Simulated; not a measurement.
# How electrons decay in MgF₂

MgF₂ in the monoclinic space group C2/m, a = 10.459 Å, b = 3.939 Å, c = 6.764 Å and β = 128.9°. The states were computed for this cell by PBE. Shown are waves along the normal of the (001) plane, without any component across it: on the right those that travel, on the left how fast the others decay. Energies count from the highest filled level.

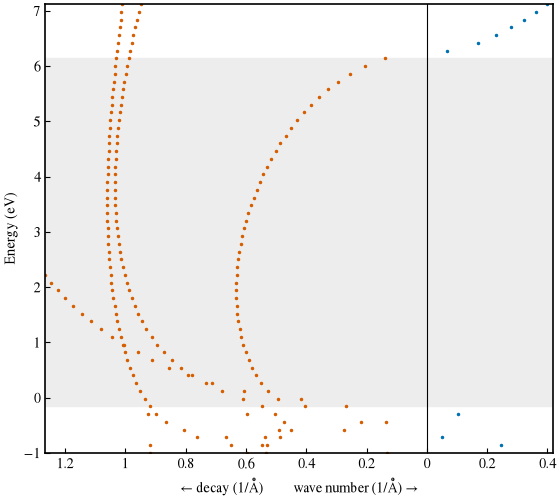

In the shaded range no wave travels along this direction; there every state dies off. The slowest one falls off by a factor e over 1.6 Å where it decays the fastest, 2.1 eV above the lower edge of that range. The chance to tunnel goes with the square of the amplitude: a layer 1.0 nm thick passes of the order of exp(−2 × 0.63 × 10) = 3 × 10⁻⁶ of the waves at that energy. PBE makes the gap too small as a rule, and with it the decay. MgF₂ normally takes another structure (P4₂/mnm).

Run time: 83 s on 2 threads of Arm Neoverse N1, shared host (SCF and transmission, PBE, MgF2, 6 atoms, k-mesh 7×7×7, cutoff 420 eV).
